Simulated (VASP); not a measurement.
# VO2 with LDA + U: from relaxation to properties, part 7 of 8

What structure and properties does LDA + U give VO2, and how near are they to the measured ones? The start is a cell from a database of measured crystal structures.

VASP 6.6.1; LDA, DFT+U (V d 4 eV), spin-polarised from a ferromagnetic start; plane waves and PAW (V_sv, O).

Still holding for the runs below: The magnetic state follows from one typed start and may not be the lowest.

So far, gap on the k-mesh (eV): step 2 (relaxing cell and atoms (LDA + U)) 1.06; step 3 (single point with fields (LDA + U)) 1.04; step 5 (density of states (LDA + U)) 1.05.

## 7. Optical spectrum (LDA + U)

LOPTICS sums transitions from filled to empty bands. The mesh is finer than in the run before. NBANDS is raised for it.

File INCAR:

```
SYSTEM = VO2
PREC = Accurate
ENCUT = 520
EDIFF = 1E-06
NELM = 100
ISMEAR = 0
SIGMA = 0.05
LREAL = .FALSE.
ALGO = Normal
GGA = CA
NBANDS = 146
ISPIN = 2
MAGMOM = 1.051 1.051 1.051 1.051 -0.041 -0.041 -0.041 -0.041 -0.04 -0.04 -0.04 -0.04
LDAU = .TRUE.
LDAUTYPE = 2
LDAUL = 2 -1
LDAUU = 4 0
LDAUJ = 0 0
LDAUPRINT = 1
LASPH = .TRUE.
LMAXMIX = 4
LORBIT = 11
LWAVE = .FALSE.
LCHARG = .FALSE.
KPAR = 8
LOPTICS = .TRUE.
NEDOS = 1500
CSHIFT = 0.1
```

File POSCAR:

```
VO2
1.0
    5.3424908931      0.0000000000      0.1480217490
    0.0000000000      4.4350195388      0.0000000000
   -2.1585484251      0.0000000000      4.8887732970
V O
4 8
Direct
    0.2500551738      0.9998796099      0.2499998730
    0.7499448262      0.4998796099      0.2500001270
    0.7499448262      0.0001203901      0.7500001270
    0.2500551738      0.5001203901      0.7499998730
    0.0997190749      0.7998236279      0.8999944217
    0.9002809251      0.2998236279      0.6000055783
    0.9002809251      0.2001763721      0.1000055783
    0.0997190749      0.7001763721      0.3999944217
    0.4002057609      0.2996336517      0.0997437883
    0.5997942391      0.7996336517      0.4002562117
    0.5997942391      0.7003663483      0.9002562117
    0.4002057609      0.2003663483      0.5997437883
```

File KPOINTS:

```
Automatic mesh
0
Gamma
6 6 6
0 0 0
```

The projector-augmented-wave data sets are V_sv and O (LDA family, release 64).

The run is started by

```
$ mpirun -np 8 vasp_std
```

What it wrote:

```text
[... set-up lines as in an earlier step ...]
 entering main loop
       N       E                     dE             d eps       ncg     rms          rms(c)
DAV:   1     0.130394525730E+04    0.13039E+04   -0.42575E+04 46728   0.753E+02
DAV:   2    -0.309924162967E+02   -0.13349E+04   -0.12277E+04 46744   0.292E+02
DAV:   3    -0.133172101866E+03   -0.10218E+03   -0.98682E+02 52840   0.899E+01
DAV:   4    -0.134502039572E+03   -0.13299E+01   -0.13272E+01 53360   0.103E+01
DAV:   5    -0.134507743034E+03   -0.57035E-02   -0.57031E-02 53488   0.682E-01    0.670E+01
DAV:   6    -0.105627113922E+03    0.28881E+02   -0.23843E+01 57072   0.390E+01    0.306E+01
DAV:   7    -0.103000271837E+03    0.26268E+01   -0.25702E+01 51076   0.268E+01    0.279E+01
DAV:   8    -0.100273199988E+03    0.27271E+01   -0.20342E+00 51128   0.892E+00    0.744E+00
DAV:   9    -0.100631584751E+03   -0.35838E+00   -0.38922E-01 52084   0.265E+00    0.336E+00
DAV:  10    -0.100749118223E+03   -0.11753E+00   -0.74205E-02 51188   0.979E-01    0.153E+00
DAV:  11    -0.100773200633E+03   -0.24082E-01   -0.14229E-02 53008   0.396E-01    0.553E-01
DAV:  12    -0.100776074346E+03   -0.28737E-02   -0.35097E-03 51726   0.266E-01    0.197E-01
DAV:  13    -0.100776499206E+03   -0.42486E-03   -0.31840E-04 52496   0.595E-02    0.881E-02
DAV:  14    -0.100776536079E+03   -0.36873E-04   -0.54460E-05 52802   0.266E-02    0.441E-02
DAV:  15    -0.100776545767E+03   -0.96878E-05   -0.13458E-05 53060   0.138E-02    0.181E-02
DAV:  16    -0.100776550609E+03   -0.48420E-05   -0.21996E-06 48562   0.642E-03    0.731E-03
DAV:  17    -0.100776550879E+03   -0.27021E-06   -0.38472E-07 31436   0.271E-03
   1 F= -.10077655E+03 E0= -.10077655E+03  d E =-.170778E-15  mag=     4.0000
 optical routines
 imaginary and real dielectric function
 recalculating local potential from charge density
 direction            1
 direction            2
 direction            3
```

Wall time 3.3 min (8 MPI ranks of Intel Xeon 6975P-C (Granite Rapids), shared host); peak memory 26 GiB; 26 min of CPU time.

OUTCAR, selected parts (step 7):

```text
   k-points           NKPTS =     80   k-points in BZ     NKDIM =     80   number of bands    NBANDS=    146

   NELECT =     100.0000    total number of electrons

atom =   1  type =  1  l = 2

 onsite density matrix

spin component  1

  0.4527 -0.1437  0.1530  0.1447  0.0328
 -0.1437  0.3162 -0.0227 -0.1323 -0.0635
  0.1530 -0.0227  0.3994  0.2499  0.0646
  0.1447 -0.1323  0.2499  0.5459  0.1280
  0.0328 -0.0635  0.0646  0.1280  0.2152

spin component  2

  0.2274 -0.0201 -0.0230 -0.0958 -0.0436
 -0.0201  0.2081  0.0887  0.0199 -0.0153
 -0.0230  0.0887  0.1731 -0.0170 -0.0219
 -0.0958  0.0199 -0.0170  0.1483  0.0150
 -0.0436 -0.0153 -0.0219  0.0150  0.1429

 occupancies and eigenvectors

  o =  0.0632  v =  0.0000  0.0000  0.0000  0.0000  0.0000 -0.4661  0.2951 -0.4771 -0.6522 -0.2066      0.0000  0.0000  0.0000  0.0000  0.0000  0.0000  0.0000  0.0000  0.0000  0.0000
  o =  0.1151  v =  0.0000  0.0000  0.0000  0.0000  0.0000 -0.3773 -0.5970  0.5541 -0.3050 -0.3182      0.0000  0.0000  0.0000  0.0000  0.0000  0.0000  0.0000  0.0000  0.0000  0.0000
  o =  0.1287  v =  0.0000  0.0000  0.0000  0.0000  0.0000 -0.0007  0.0022  0.2464 -0.4506  0.8580      0.0000  0.0000  0.0000  0.0000  0.0000  0.0000  0.0000  0.0000  0.0000  0.0000
  o =  0.1451  v =  0.3772  0.5971 -0.5539  0.3046  0.3188  0.0000  0.0000  0.0000  0.0000  0.0000      0.0000  0.0000  0.0000  0.0000  0.0000  0.0000  0.0000  0.0000  0.0000  0.0000
  o =  0.1663  v = -0.0012  0.0017  0.2468 -0.4509  0.8577  0.0000  0.0000  0.0000  0.0000  0.0000      0.0000  0.0000  0.0000  0.0000  0.0000  0.0000  0.0000  0.0000  0.0000  0.0000
  o =  0.2755  v =  0.0000  0.0000  0.0000  0.0000  0.0000  0.3772  0.5992  0.5531 -0.3021 -0.3187      0.0000  0.0000  0.0000  0.0000  0.0000  0.0000  0.0000  0.0000  0.0000  0.0000
  o =  0.3053  v =  0.3779  0.5987  0.5528 -0.3026 -0.3188  0.0000  0.0000  0.0000  0.0000  0.0000      0.0000  0.0000  0.0000  0.0000  0.0000  0.0000  0.0000  0.0000  0.0000  0.0000
  o =  0.3174  v =  0.0000  0.0000  0.0000  0.0000  0.0000 -0.7058  0.4445  0.3142  0.4327  0.1353      0.0000  0.0000  0.0000  0.0000  0.0000  0.0000  0.0000  0.0000  0.0000  0.0000
  o =  0.3847  v =  0.7115 -0.4489 -0.3085 -0.4239 -0.1321  0.0000  0.0000  0.0000  0.0000  0.0000      0.0000  0.0000  0.0000  0.0000  0.0000  0.0000  0.0000  0.0000  0.0000  0.0000
  o =  0.9280  v = -0.4569  0.2891 -0.4812 -0.6578 -0.2085  0.0000  0.0000  0.0000  0.0000  0.0000      0.0000  0.0000  0.0000  0.0000  0.0000  0.0000  0.0000  0.0000  0.0000  0.0000

atom =   2  type =  1  l = 2

 onsite density matrix

spin component  1

  0.4527 -0.1437 -0.1530 -0.1447 -0.0328
 -0.1437  0.3162  0.0227  0.1323  0.0635
 -0.1530  0.0227  0.3994  0.2499  0.0646
 -0.1447  0.1323  0.2499  0.5459  0.1280
 -0.0328  0.0635  0.0646  0.1280  0.2152

spin component  2

  0.2274 -0.0201  0.0230  0.0958  0.0436
 -0.0201  0.2081 -0.0887 -0.0199  0.0153
  0.0230 -0.0887  0.1731 -0.0170 -0.0219
  0.0958 -0.0199 -0.0170  0.1483  0.0150
  0.0436  0.0153 -0.0219  0.0150  0.1429

 occupancies and eigenvectors

  o =  0.0632  v =  0.0000  0.0000  0.0000  0.0000  0.0000 -0.4661  0.2951  0.4771  0.6522  0.2066      0.0000  0.0000  0.0000  0.0000  0.0000  0.0000  0.0000  0.0000  0.0000  0.0000
  o =  0.1151  v =  0.0000  0.0000  0.0000  0.0000  0.0000 -0.3773 -0.5970 -0.5541  0.3050  0.3182      0.0000  0.0000  0.0000  0.0000  0.0000  0.0000  0.0000  0.0000  0.0000  0.0000
  o =  0.1287  v =  0.0000  0.0000  0.0000  0.0000  0.0000  0.0007 -0.0022  0.2464 -0.4506  0.8580      0.0000  0.0000  0.0000  0.0000  0.0000  0.0000  0.0000  0.0000  0.0000  0.0000
  o =  0.1451  v =  0.3772  0.5971  0.5539 -0.3046 -0.3188  0.0000  0.0000  0.0000  0.0000  0.0000      0.0000  0.0000  0.0000  0.0000  0.0000  0.0000  0.0000  0.0000  0.0000  0.0000
  o =  0.1663  v =  0.0012 -0.0017  0.2468 -0.4509  0.8577  0.0000  0.0000  0.0000  0.0000  0.0000      0.0000  0.0000  0.0000  0.0000  0.0000  0.0000  0.0000  0.0000  0.0000  0.0000
  o =  0.2755  v =  0.0000  0.0000  0.0000  0.0000  0.0000  0.3772  0.5992 -0.5531  0.3021  0.3187      0.0000  0.0000  0.0000  0.0000  0.0000  0.0000  0.0000  0.0000  0.0000  0.0000
  o =  0.3053  v =  0.3779  0.5987 -0.5528  0.3026  0.3188  0.0000  0.0000  0.0000  0.0000  0.0000      0.0000  0.0000  0.0000  0.0000  0.0000  0.0000  0.0000  0.0000  0.0000  0.0000
  o =  0.3174  v =  0.0000  0.0000  0.0000  0.0000  0.0000 -0.7058  0.4445 -0.3142 -0.4327 -0.1353      0.0000  0.0000  0.0000  0.0000  0.0000  0.0000  0.0000  0.0000  0.0000  0.0000
  o =  0.3847  v =  0.7115 -0.4489  0.3085  0.4239  0.1321  0.0000  0.0000  0.0000  0.0000  0.0000      0.0000  0.0000  0.0000  0.0000  0.0000  0.0000  0.0000  0.0000  0.0000  0.0000
  o =  0.9280  v = -0.4569  0.2891  0.4812  0.6578  0.2085  0.0000  0.0000  0.0000  0.0000  0.0000      0.0000  0.0000  0.0000  0.0000  0.0000  0.0000  0.0000  0.0000  0.0000  0.0000

atom =   3  type =  1  l = 2

 onsite density matrix

spin component  1

spin component  2

 occupancies and eigenvectors

atom =   4  type =  1  l = 2

 onsite density matrix

spin component  1

spin component  2

 occupancies and eigenvectors

 E-fermi :   5.4521

 spin component 1
 k-point     1 :       0.0000    0.0000    0.0000
  band No.  band energies     occupation
    ...
     48       4.4947      1.00000
     49       4.4947      1.00000
     50       4.5704      1.00000
     51       4.5711      1.00000
     52       5.1394      1.00000
     53       6.2267      0.00000
     54       6.2269      0.00000
     55       6.5328      0.00000
     56       6.6341      0.00000
     57       6.6359      0.00000
    ...

 k-point     2 :       0.1667    0.0000   -0.0000
  band No.  band energies     occupation
    ...
     48       4.5512      1.00000
     49       4.6089      1.00000
     50       4.6122      1.00000
     51       4.6862      1.00000
     52       5.0306      1.00000
     53       6.2988      0.00000
     54       6.5306      0.00000
     55       6.5430      0.00000
     56       6.7920      0.00000
     57       6.8567      0.00000
    ...

  Total        0.0474888      0.0006285      0.0907097      0.0000000      0.0000000      0.0644463
  in kB        0.6489058      0.0085888      1.2394942      0.0000000      0.0000000      0.8806199
  external PRESSURE =       0.6323296 kB  Pullay stress =       0.0000000 kB

 POSITION                                       TOTAL-FORCE (eV/Angst)
 -----------------------------------------------------------------------------------
      0.79628      4.43449      1.25921        -0.005504      0.002215     -0.001614
      3.46694      2.21698      1.33320         0.005504      0.002215      0.001614
      2.38766      0.00053      3.77759         0.005504     -0.002215      0.001614
     -0.28299      2.21804      3.70359        -0.005504     -0.002215     -0.001614
     -1.40993      3.54723      4.41463         0.005244     -0.001068      0.004888
      3.51460      1.32972      3.06655        -0.005244     -0.001068     -0.004888
      4.59388      0.88779      0.62217        -0.005244      0.001068     -0.004888
     -0.33066      3.10530      1.97024         0.005244      0.001068      0.004888
      1.92279      1.32888      0.54686        -0.002979      0.002456     -0.000558
      2.34042      3.54639      2.04554         0.002979      0.002456      0.000558
      1.26115      3.10614      4.48993         0.002979     -0.002456      0.000558
      0.84352      0.88863      2.99125        -0.002979     -0.002456     -0.000558
 -----------------------------------------------------------------------------------
    total drift:                                0.000000      0.000000      0.000000

  FREE ENERGIE OF THE ION-ELECTRON SYSTEM (eV)
  ---------------------------------------------------
  free  energy   TOTEN  =      -100.7765508794 eV

  energy  without entropy=     -100.7765508794  energy(sigma->0) =     -100.77655088

 plasma frequency squared (from intraband transitions) (eV^2)
  --------------------------------------------------------------------------------------
       0.000       0.000       0.000
       0.000       0.000       0.000
       0.000       0.000       0.000

 magnetization (x)
# of ion       s       p       d       tot
------------------------------------------
    1        0.013   0.011   1.027   1.051
    2        0.013   0.011   1.027   1.051
    3        0.013   0.011   1.027   1.051
    4        0.013   0.011   1.027   1.051
    5       -0.002  -0.039   0.000  -0.041
    6       -0.002  -0.039   0.000  -0.041
    7       -0.002  -0.039   0.000  -0.041
    8       -0.002  -0.039   0.000  -0.041
    9       -0.002  -0.039   0.000  -0.041
   10       -0.002  -0.039   0.000  -0.041
   11       -0.002  -0.039   0.000  -0.041
   12       -0.002  -0.039   0.000  -0.041
--------------------------------------------------
tot          0.035  -0.263   4.108   3.880

[... 8 parts as in an earlier step ...]

[... 13 further parts left out ...]
```

These are independent-particle spectra without excitons or local fields, and fine structure depends on the mesh and on CSHIFT.

This step gave:

```yaml
scf_cycles: 17
bands: 146
irreducible_k_points: 80
free_energy_toten: -100.7766 eV
fermi_energy: 5.452 eV
pressure: 0.06323 GPa
valence_top_at_k: 0.5, 0.1667, 0
gap_on_the_k_mesh: 1.042 eV
```

The imaginary dielectric function has structure finer than the step of the table below, so its rows give means over 2 eV, whole bins alone (the curve runs from 0 to 25.0 eV). Peaks (eV: height): xx 2.3: 8.49, 3.9: 10.3, 7.1: 6.90; yy 2.4: 8.53, 3.9: 10.9, 6.8: 6.43, 13.2: 2.26; zz 2.3: 7.44, 3.9: 9.40, 5.8: 6.66, 7.2: 7.77, 17.8: 2.18.

Imaginary dielectric function against photon energy; means over each step:

```tsv
photon energy (eV)	xx	yy	zz
2	4.08	4.28	3.74
4	8.52	8.91	7.91
6	6.02	5.93	6.12
8	4.70	3.84	5.99
10	1.47	1.35	1.63
12	1.16	1.36	0.892
14	1.47	1.60	1.28
16	1.44	1.31	1.61
18	1.75	1.60	2.00
20	1.88	1.95	1.76
22	1.37	1.42	1.31
```

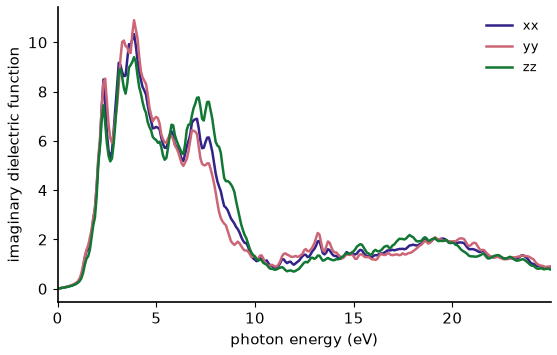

Imaginary dielectric function against photon energy.

The real dielectric function by photon energy:

```tsv
photon energy (eV)	xx	yy	zz
0	9.48	9.58	9.27
1	10.4	10.6	10.1
2	13.2	13.4	13.0
3	10.3	10.1	10.4
4	3.65	3.60	4.16
5	2.35	1.83	3.00
6	1.62	0.942	2.51
7	0.852	0.0922	2.13
8	-1.76	-1.83	-1.53
9	-1.26	-0.547	-2.31
10	-0.445	0.0717	-1.20
11	0.465	0.823	-0.00226
12	1.04	1.17	0.794
13	1.38	1.50	1.12
14	0.912	0.704	1.24
15	1.14	0.907	1.48
16	1.24	1.13	1.36
17	1.26	1.23	1.42
18	1.21	1.44	0.863
19	1.02	1.23	0.707
20	0.584	0.774	0.301
21	0.314	0.440	0.262
22	0.261	0.221	0.386
23	0.328	0.414	0.189
24	0.0635	0.103	0.0804
```

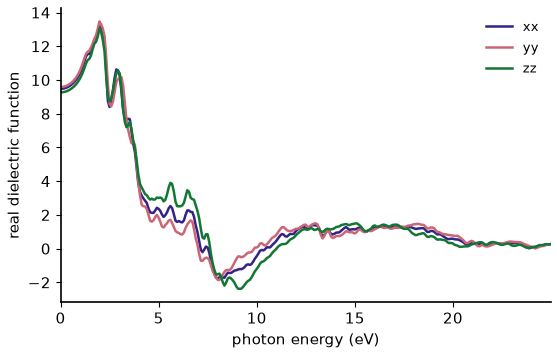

Real dielectric function against photon energy.

(Part 7 of 8 ends here.)

[Lines on the potential files, build, host, timing and source positions are cut from VASP's logs without a mark.]

[Logs are printed without paths, hosts, clocks, repeated set-up lines and the standing remarks that a program may print on its own settings, such as how far it seeks lower states.]

[Hosts, paths, dates, database ids (printed as entryN), source tags and the programs' standing remarks are cut or masked in the printed files.]

[A measured line is paired with the nearest computed mode of its activity, which favours agreement.]

[In band tables of VASP the shares of atoms and orbitals are scaled to a sum of 1 inside the atoms' spheres.]
